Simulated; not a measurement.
## Run report: LiW₁₆Se₃₂, single-point calculation (part 1 of 2)

System: LiW₁₆Se₃₂ (defect cell, 49 atoms in the cell).
Method: DFT PBE, scalar-relativistic, plane waves, PAW, spin-polarised.

The structure derives from a Materials Project entry.

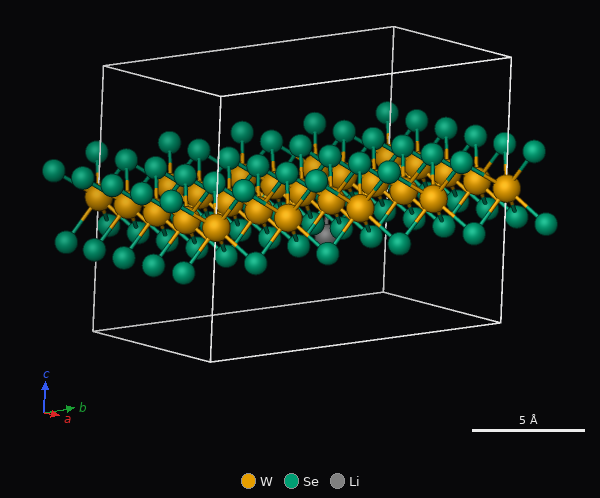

Figure 1. The structure (ball-and-stick view of the cell of the calculation, with the vacuum cut short, seen slightly off an axis; bonded neighbours outside the cell are drawn too). An atom can appear more than once, as a periodic image. Near neighbours in the periodic cell (some may lie outside the picture): W has 6 Se at 2.54 to 2.57 Å; Se has 3 W at 2.54 to 2.57 Å; Se has 1 Li at 2.46 to 2.48 Å and 3 W at 2.54 to 2.57 Å; Li has 3 Se at 2.46 to 2.48 Å.

## Input file
```yaml
crystal:
  lattice:
    - [-6.635875, 11.493672, 1.0e-06]
    - [6.635876, 11.493672, 2.0e-06]
    - [1.658969, 2.873418, -16.658142]
  atoms:
    - { symbol: W, position: [0.5019961307, -0.001117002, 0.0005036347] }
    - { symbol: W, position: [0.5018293483, 0.2491350269, 0.0006952392] }
    - { symbol: W, position: [0.7511522072, 0.0004932415, 0.0001536058] }
    - { symbol: W, position: [-0.0012347428, 0.0027910383, 0.0003639315] }
    - { symbol: W, position: [0.0010539139, 0.2492478049, 0.0007709261] }
    - { symbol: W, position: [-0.0013491417, 0.4982112528, 0.0003774431] }
    - { symbol: W, position: [0.0012151039, 0.7495378719, -0.0007139031], spin: 0.2 }
    - { symbol: W, position: [0.2504447855, 0.0006291795, 0.0006669077] }
    - { symbol: W, position: [0.250423769, 0.248556067, 0.0006835223] }
    - { symbol: W, position: [0.2578491067, 0.5034533091, 0.0004600148], spin: 0.08 }
    - { symbol: W, position: [0.4940566005, 0.5028359275, 0.0004505535] }
    - { symbol: W, position: [0.5018393221, 0.7486549652, 0.0006843018] }
    - { symbol: W, position: [0.752600734, 0.2483568039, 0.000484172] }
    - { symbol: W, position: [0.7527001425, 0.4987952888, 0.0004798168] }
    - { symbol: W, position: [0.7511843198, 0.7481772416, 0.0001632024] }
    - { symbol: W, position: [0.2577842439, 0.7385947218, 0.0004581638], spin: 0.08 }
    - { symbol: Se, position: [0.8337994339, 0.10888183, 0.8987208845] }
    - { symbol: Se, position: [0.3350968693, 0.1074950981, 0.8998573029] }
    - { symbol: Se, position: [0.3345943545, 0.358284299, 0.9009432187] }
    - { symbol: Se, position: [0.3362562517, 0.6087291006, 0.8927084232] }
    - { symbol: Se, position: [0.5838309952, 0.1089168016, 0.8997866188] }
    - { symbol: Se, position: [0.5844055343, 0.3587947176, 0.9005049487] }
    - { symbol: Se, position: [0.8345892647, 0.357705964, 0.8999066788] }
    - { symbol: Se, position: [0.8338206159, 0.6079742374, 0.8986539455] }
    - { symbol: Se, position: [0.8312702994, 0.8593918008, 0.899672765] }
    - { symbol: Se, position: [0.0844887456, 0.1087168052, 0.8998810925] }
    - { symbol: Se, position: [0.0844978284, 0.3567901529, 0.8998935618] }
    - { symbol: Se, position: [0.0885959333, 0.6019471693, 0.9008085096], spin: 0.2 }
    - { symbol: Se, position: [0.088573675, 0.8589716981, 0.9007757216], spin: 0.2 }
    - { symbol: Se, position: [0.3346223963, 0.8566308898, 0.90092568] }
    - { symbol: Se, position: [0.5844528035, 0.6064684478, 0.9005254827] }
    - { symbol: Se, position: [0.5838535521, 0.8573435865, 0.8997996372] }
    - { symbol: Se, position: [0.834084145, 0.0571439299, 0.1018719211] }
    - { symbol: Se, position: [0.3353222371, 0.0569680323, 0.1014367875] }
    - { symbol: Se, position: [0.3339129337, 0.3091065868, 0.1004722087] }
    - { symbol: Se, position: [0.3357631865, 0.5551618315, 0.107957419] }
    - { symbol: Se, position: [0.5848610306, 0.0576474034, 0.1011946985] }
    - { symbol: Se, position: [0.5844798084, 0.3088095918, 0.1006907026] }
    - { symbol: Se, position: [0.8344085131, 0.3074319062, 0.1013940254] }
    - { symbol: Se, position: [0.8340896728, 0.5577937526, 0.1019520866] }
    - { symbol: Se, position: [0.8355498639, 0.8072251729, 0.0998935793] }
    - { symbol: Se, position: [0.0843468561, 0.0574655312, 0.1014832946] }
    - { symbol: Se, position: [0.084342735, 0.3073820194, 0.1014961197] }
    - { symbol: Se, position: [0.0862478192, 0.5569393403, 0.0991200896] }
    - { symbol: Se, position: [0.0862130077, 0.8071735931, 0.0991248427] }
    - { symbol: Se, position: [0.3339553558, 0.8067417572, 0.1004627637] }
    - { symbol: Se, position: [0.5845311569, 0.5563075766, 0.1006605554] }
    - { symbol: Se, position: [0.584856335, 0.8068910645, 0.1011765722] }
    - { symbol: Li, position: [0.0053977465, 0.7943924929, 0.8113295559], spin: 0.2 }
magnetization:
  spin_polarized: true
basis:
  ecutwfc: 420
  fft_grid_basis: typed
kpoints:
  mp_grid: { grid: [1, 1, 1] }
hamiltonian:
  xc: pbe
  pseudopotentials: { kind: paw }
scf:
  occupations: { method: gaussian, width: 0.05 }
output:
  forces: true
  stress: false
  eigenvalues: true
  bader: true
  write_density: true
  volumetric_format: npy
  populations: true
```

Launched with:
```bash
dft run input.yaml --threads 8 --pin off --max-ram 16384MiB --backend cpu --events-out ev --progress --plain --runs-dir out
```

## Output
```
Engine: dft, aarch64-unknown-linux-gnu
Pseudopotentials: kind: paw
Pseudopotential: W, paw, valence charge 14, recommended cutoff 420 eV (normal), W.paw
Pseudopotential: Se, paw, valence charge 16, recommended cutoff 420 eV (normal), Se.paw
Pseudopotential: Li, paw, valence charge 3, recommended cutoff 420 eV (normal), Li.paw
Functional definition: PBE
  parameter kappa = 0.804
  parameter beta = 0.06672455060314922
  exchange = pbe_x(kappa = kappa, mu = beta*pi^2/3)
  correlation = pbe_c(beta = beta)
Crystal: 49 atoms, lattice volume = 2541.052 Å³
Basis set: ecut = 420 eV, 49711 PW (Γ), exchange–correlation on 180×180×240 points (8 copies of the dense FFT grid, shifted against one another)
Bands: 444, of which v1, the nominal top of the filled ones, is band 370 counted from 1 (369 counted from 0)
Symmetry: 1 space group operations
Space group: P1 (ITA 1), of the structure as read, at distance tolerance 1.4e-4 Å
Magnetic group: BNS 1.1 (UNI 1), of the structure as read, at distance tolerance 1.4e-4 Å
k-points: 1
Non-local potential: W, projectors of the file, l = 0: 3, l = 1: 2, l = 2: 2, l = 3: 1
Non-local potential: Se, projectors of the file, l = 0: 2, l = 1: 2, l = 2: 3, l = 3: 1
Non-local potential: Li, projectors of the file, l = 0: 3, l = 1: 2, l = 2: 1
PAW form: soft (Blöchl's): semilocal exchange-correlation on the pseudo side does not see the compensation charge
PAW one-centre angular grid: W, 590 points (default); XC on 64 Gauss nodes
PAW one-centre angular grid: Se, 590 points (default); XC on 64 Gauss nodes
PAW one-centre angular grid: Li, 110 points (default); XC on 64 Gauss nodes
Initial density: superposition of atomic densities (neutral atoms: chi_scale 0, normalization atom)
Starting moments: Σ|m| = 0.96 μB on 6 of 49 sites
Initial wavefunctions: pseudopotential atomic-orbital guess
Functional: x = pbe(κ = 0.804, μ = 0.2195149727645171), c = pbe(β = 0.06672455060314922)
iter 1 solved again at ethr=2.45e-3 eV; its pass at ethr=3.10e-3 eV (dr2=1.81e1 eV) is discarded
SCF iter   1: F=—  HF=-341402.856764 eV  |F-HF|=—  |Δ(HF+E_count)|=         —  Δρ=1.05e-2 (↑1.05e-2 ↓1.03e-2)  dr2=1.81e1  dr2_m=2.10e-2  M=0.118 μB ∫|m|=0.193 μB  β_m=0.30  ethr=2.45e-3  ⟨swp⟩=2.0  Hψ=4532  notcnv=0
Mixer restart at iter 1: flushing history
preconditioner: auto → LDOS  [metal: Δε(μ)=0.010 eV  Ē_g=8.730 eV  σ=0.050 eV  W_gap=0.12  n_scr=468 (ndim 8)  ℏωp=12.5 eV  f_vac=0.587  D(μ)=22.32/eV (n_scr^D=90)]
spin=Collinear: LDOS preconditioning applied to the charge; magnetization (m = ρ↑ − ρ↓) channel mixes plain (no charge-response kernel on spin).
SCF iter   2: F=—  HF=-341399.974647 eV  |F-HF|=—  |Δ(HF+E_count)|=    2.88e0  Δρ=6.86e-3 (↑6.86e-3 ↓6.72e-3)  dr2=6.12e0  dr2_m=1.06e-2  M=0.134 μB ∫|m|=0.190 μB  β_m=0.48  ethr=2.45e-3  ⟨swp⟩=3.0  Hψ=2268  notcnv=0  defer=8
SCF iter   3: F=—  HF=-341399.352745 eV  |F-HF|=—  |Δ(HF+E_count)|=   6.22e-1  Δρ=2.16e-3 (↑2.16e-3 ↓2.09e-3)  dr2=5.98e-1  dr2_m=1.06e-3  M=0.170 μB ∫|m|=0.199 μB  β_m=0.57  ethr=8.28e-4  ⟨swp⟩=2.5  Hψ=1137  notcnv=0  defer=126
SCF iter   4: F=—  HF=-341399.408845 eV  |F-HF|=—  |Δ(HF+E_count)|=   5.61e-2  Δρ=1.09e-3 (↑1.09e-3 ↓1.07e-3)  dr2=2.84e-1  dr2_m=1.17e-4  M=0.209 μB ∫|m|=0.231 μB  β_m=0.50  ethr=8.09e-5  ⟨swp⟩=2.0  Hψ=1217  notcnv=0  defer=126
SCF iter   5: F=—  HF=-341399.391216 eV  |F-HF|=—  |Δ(HF+E_count)|=   1.76e-2  Δρ=6.36e-4 (↑6.36e-4 ↓6.22e-4)  dr2=9.28e-2  dr2_m=9.61e-5  M=0.235 μB ∫|m|=0.257 μB  β_m=0.54  ethr=3.85e-5  ⟨swp⟩=2.0  Hψ=1288  notcnv=0  defer=126
SCF iter   6: F=—  HF=-341399.394657 eV  |F-HF|=—  |Δ(HF+E_count)|=   3.44e-3  Δρ=4.58e-4 (↑4.58e-4 ↓4.34e-4)  dr2=5.22e-2  dr2_m=1.30e-4  M=0.278 μB ∫|m|=0.303 μB  β_m=0.50  ethr=1.26e-5  ⟨swp⟩=2.0  Hψ=1115  notcnv=0  defer=126
SCF iter   7: F=—  HF=-341399.393589 eV  |F-HF|=—  |Δ(HF+E_count)|=   1.07e-3  Δρ=2.51e-4 (↑2.51e-4 ↓2.07e-4)  dr2=8.21e-3  dr2_m=1.89e-4  M=0.340 μB ∫|m|=0.369 μB  β_m=0.57  ethr=7.06e-6  ⟨swp⟩=2.0  Hψ=1100  notcnv=0  defer=126
SCF iter   8: F=—  HF=-341399.394258 eV  |F-HF|=—  |Δ(HF+E_count)|=   6.69e-4  Δρ=1.81e-4 (↑1.81e-4 ↓1.40e-4)  dr2=3.15e-3  dr2_m=2.49e-4  M=0.421 μB ∫|m|=0.458 μB  β_m=0.65  ethr=1.11e-6  ⟨swp⟩=2.0  Hψ=1114  notcnv=0  defer=126
SCF iter   9: F=—  HF=-341399.394777 eV  |F-HF|=—  |Δ(HF+E_count)|=   5.18e-4  Δρ=1.46e-4 (↑1.46e-4 ↓1.15e-4)  dr2=1.43e-3  dr2_m=2.87e-4  M=0.521 μB ∫|m|=0.570 μB  β_m=0.70  ethr=4.26e-7  ⟨swp⟩=2.0  Hψ=1195  notcnv=0  defer=126
SCF iter  10: F=—  HF=-341399.395381 eV  |F-HF|=—  |Δ(HF+E_count)|=   6.04e-4  Δρ=1.06e-4 (↑1.06e-4 ↓1.06e-4)  dr2=4.24e-4  dr2_m=2.32e-4  M=0.641 μB ∫|m|=0.706 μB  β_m=0.85  ethr=1.93e-7  ⟨swp⟩=2.0  Hψ=1560  notcnv=0  defer=126
SCF iter  11: F=—  HF=-341399.395840 eV  |F-HF|=—  |Δ(HF+E_count)|=   4.59e-4  Δρ=8.49e-5 (↑7.88e-5 ↓8.49e-5)  dr2=5.65e-4  dr2_m=1.28e-4  M=0.720 μB ∫|m|=0.799 μB  β_m=0.93  ethr=5.74e-8  ⟨swp⟩=3.0  Hψ=1604  notcnv=0  defer=126
SCF iter  12: F=—  HF=-341399.396120 eV  |F-HF|=—  |Δ(HF+E_count)|=   2.80e-4  Δρ=4.97e-5 (↑4.26e-5 ↓4.97e-5)  dr2=5.80e-4  dr2_m=1.80e-5  M=0.791 μB ∫|m|=0.886 μB  β_m=0.82  ethr=5.74e-8  ⟨swp⟩=2.5  Hψ=1603  notcnv=0  defer=126
SCF iter  13: F=—  HF=-341399.396111 eV  |F-HF|=—  |Δ(HF+E_count)|=   9.26e-6  Δρ=2.25e-5 (↑2.04e-5 ↓2.25e-5)  dr2=1.37e-4  dr2_m=2.23e-6  M=0.812 μB ∫|m|=0.913 μB  β_m=0.67  ethr=5.74e-8  ⟨swp⟩=2.0  Hψ=1192  notcnv=0  defer=126
SCF iter  14: F=—  HF=-341399.396101 eV  |F-HF|=—  |Δ(HF+E_count)|=   9.96e-6  Δρ=1.43e-5 (↑1.35e-5 ↓1.43e-5)  dr2=6.03e-5  dr2_m=6.00e-7  M=0.817 μB ∫|m|=0.920 μB  β_m=0.55  ethr=1.86e-8  ⟨swp⟩=2.0  Hψ=1113  notcnv=0  defer=126
SCF iter  15: F=—  HF=-341399.396100 eV  |F-HF|=—  |Δ(HF+E_count)|=   5.34e-7  Δρ=7.76e-6 (↑6.67e-6 ↓7.76e-6)  dr2=1.18e-5  dr2_m=3.04e-7  M=0.819 μB ∫|m|=0.922 μB  β_m=0.48  ethr=8.16e-9  ⟨swp⟩=2.0  Hψ=1105  notcnv=0  defer=126
SCF iter  16: F=—  HF=-341399.396100 eV  |F-HF|=—  |Δ(HF+E_count)|=   2.88e-7  Δρ=4.35e-6 (↑3.73e-6 ↓4.35e-6)  dr2=1.18e-6  dr2_m=2.46e-7  M=0.819 μB ∫|m|=0.922 μB  β_m=0.56  ethr=1.60e-9  ⟨swp⟩=2.0  Hψ=1146  notcnv=0  defer=126
SCF iter  17: F=—  HF=-341399.396101 eV  |F-HF|=—  |Δ(HF+E_count)|=   1.01e-6  Δρ=2.36e-6 (↑2.36e-6 ↓2.21e-6)  dr2=3.12e-7  dr2_m=8.26e-8  M=0.820 μB ∫|m|=0.924 μB  β_m=0.69  ethr=1.59e-10  ⟨swp⟩=2.0  Hψ=1227  notcnv=0  defer=126
SCF iter  18: F=—  HF=-341399.396101 eV  |F-HF|=—  |Δ(HF+E_count)|=   4.40e-7  Δρ=1.09e-6 (↑1.09e-6 ↓9.54e-7)  dr2=1.60e-7  dr2_m=9.59e-9  M=0.821 μB ∫|m|=0.926 μB  β_m=0.67  ethr=4.22e-11  ⟨swp⟩=3.0  Hψ=1604  notcnv=0  defer=126
SCF iter  19: F=—  HF=-341399.396101 eV  |F-HF|=—  |Δ(HF+E_count)|=   4.79e-8  Δρ=6.86e-7 (↑6.86e-7 ↓6.02e-7)  dr2=1.18e-7  dr2_m=1.67e-9  M=0.821 μB ∫|m|=0.926 μB  β_m=0.54  ethr=2.17e-11  ⟨swp⟩=2.0  Hψ=1178  notcnv=0  defer=126
SCF iter  20: F=—  HF=-341399.396101 eV  |F-HF|=—  |Δ(HF+E_count)|=   4.89e-9  Δρ=3.55e-7 (↑3.55e-7 ↓2.69e-7)  dr2=1.54e-8  dr2_m=7.97e-10  M=0.821 μB ∫|m|=0.926 μB  β_m=0.54  ethr=1.35e-11  ⟨swp⟩=12.0  Hψ=4298  notcnv=0
SCF iter  21: F=-341399.396101 eV  HF=-341399.396101 eV  |F-HF|=5.82e-10  |Δ(HF+E_count)|=   4.89e-9  Δρ=1.09e-7 (↑1.06e-7 ↓1.09e-7)  dr2=7.88e-10  dr2_m=1.87e-10  M=0.821 μB ∫|m|=0.926 μB  ethr=2.09e-12  ⟨swp⟩=5.0  Hψ=1889  notcnv=0
SCF 1 converged in 21 iterations: F = -341399.396101 eV  dr2 = 7.88e-10
  greatest PAW one-centre occupation: 1.000 electrons in one spin orbital (limit 2), on the Se atom at site 35 (counted from 0), in its partial waves of l = 2
```

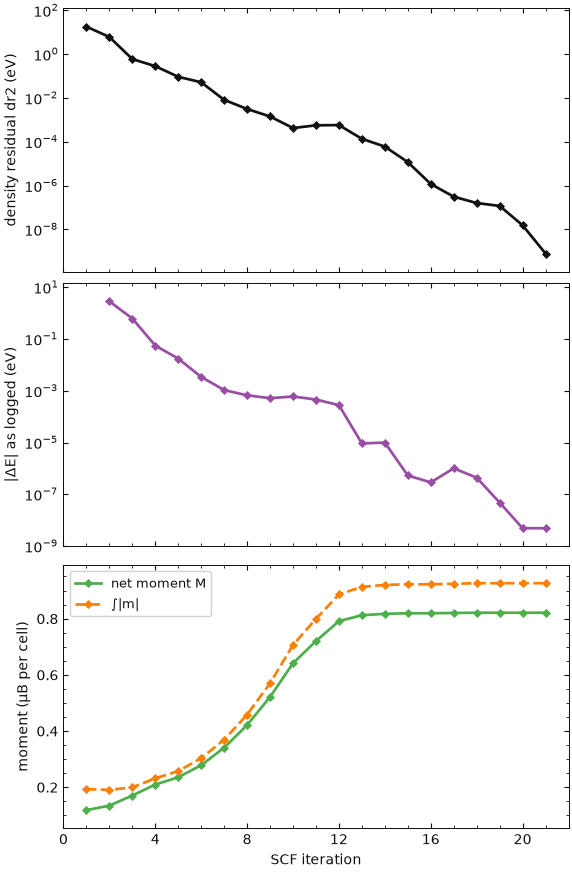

Figure 2. Convergence of the self-consistent field: density residual dr2, size of the energy change and magnetic moment against the SCF iteration. The residual falls almost steadily, with no more than small rises. The net moment goes from 0.1 to 0.8 μB per cell.

```
SCF converged after 21 iterations
Magnetization: 0.8215 μB (369.9107 up, 369.0893 down)
Absolute magnetization: 0.9249 μB (∫|ρ↑−ρ↓|, with the PAW one-centre terms)
Spin contamination: 0.0014 ħ² per cell (⟨S²⟩ above its minimum at these occupations)
Per-site moments (μB) at R_I (Å): [(-0.0008561032704523133, 1.050527180129375), (0.007832120045707313, 1.0469435548283452), (-0.000921363818379752, 1.047885127379623), (0.03700148350165381, 1.0470609738009782), (0.0018518084521887876, 1.0479412626891407), (0.03831822418822855, 1.0469487911946598), (0.021570202800307255, 1.0463490627947722), (0.0188110301628416, 1.0481937375100192), (0.018884218669601997, 1.048105412808584), (0.08464484570267086, 1.04697514385781), (0.04886084853991558, 1.052544275909805), (0.007591123757040186, 1.0469637031416779), (0.012923920636538721, 1.0481114451621139), (0.013524724812936616, 1.0482356764056164), (-0.0007813506842677165, 1.0477736462060476), (0.08265119055407558, 1.0471893951099858), (0.003520891629328115, 1.048634836497636), (0.0025260858374630928, 1.049519679768155), (0.003290165012404088, 1.0480984983887722), (0.023621815965183608, 1.0490396388611067), (0.00020847865633183123, 1.0469435548283452), (0.0039045396137975313, 1.049913141262624), (-0.0005509998969031281, 1.0481114451621139), (0.003694138987064758, 1.0485300044365164), (0.0008120336275105911, 1.0247253546683577), (-0.0016075109381125346, 1.0479499693218608), (-0.0016260334230963243, 1.0479412626891407), (0.006950267771458095, 1.0140758672804824), (0.006895060223628221, 1.0140963646807328), (0.0031902211650367794, 1.048063002846038), (0.003846234658118775, 1.0499065068871518), (0.00022292598179715983, 1.0469637031416779), (0.0031657447195440193, 1.0470609738009782), (0.002385141449525933, 1.0496673027844003), (0.004442694616265783, 1.05066456458587), (0.022731362045466757, 1.04697514385781), (0.0001986000583390232, 1.0483450608225893), (0.0038221419630503324, 1.0495212678096708), (-0.0007981896244502422, 1.0493280421723714), (0.0033401253077927667, 1.0469487911946598), (0.0003432350447463502, 1.0463490627947722), (-0.001634306444845772, 1.0483302774380097), (-0.0016494165896127982, 1.0483842168345678), (0.006140164102156408, 1.049935987869633), (0.006088230337141258, 1.0497890525353197), (0.004323667235805943, 1.0505534391144615), (0.003762331406372604, 1.0495397959311898), (0.00021278632484007323, 1.0483602905549887), (0.0006707874328229554, 1.0140758672804824)]
Free energy (F): -341399.396101 eV
Harris-Foulkes:  -341399.396101 eV  (|F-HF|=5.82e-10)
Internal energy: -341399.384688 eV  (E = F + TS)
E sigma→0 (E₀):  -341399.390395 eV
Entropy (-TS):   -0.011413 eV (-0.233 meV/atom)
Fermi energy:    3.409636 eV
--- Per-component energies (eV) ---
  E_band       = -21439.059992
  E_kinetic    = 11029.176092
  E_local      = -511034.417335  (includes V_loc(G=0)·N_el)
  E_nonlocal   = -19070.252743
  E_hartree    = 249821.941150
  E_xc         = -7622.475620
  E_vxc        = -6984.981767  (∫ρ·V_xc dr)
  E_paw        = -198191.054539  (= ΣΔE_a)
  E_vpaw       = 4977.557326  (= ΣTr[D̂ρ^β])
  E_aug_tail   = -0.019926  (compensation charges beyond the density's cutoff)
  E_ewald      = 133667.718232
  E_smearing   = -0.011413  (= −TS)
  E_closure    = -0.000000  (closes the sum)
  Σ components = -341399.396101   (vs F -341399.396101, Δ=0.00e0)
```

Time and hardware: the run behind this (49 atoms in its input) took 2.8 min of wall time on 8 threads of Arm Neoverse V1, with a peak memory of 5.9 GiB. The host was shared, so the time is rough. The program was a development build.
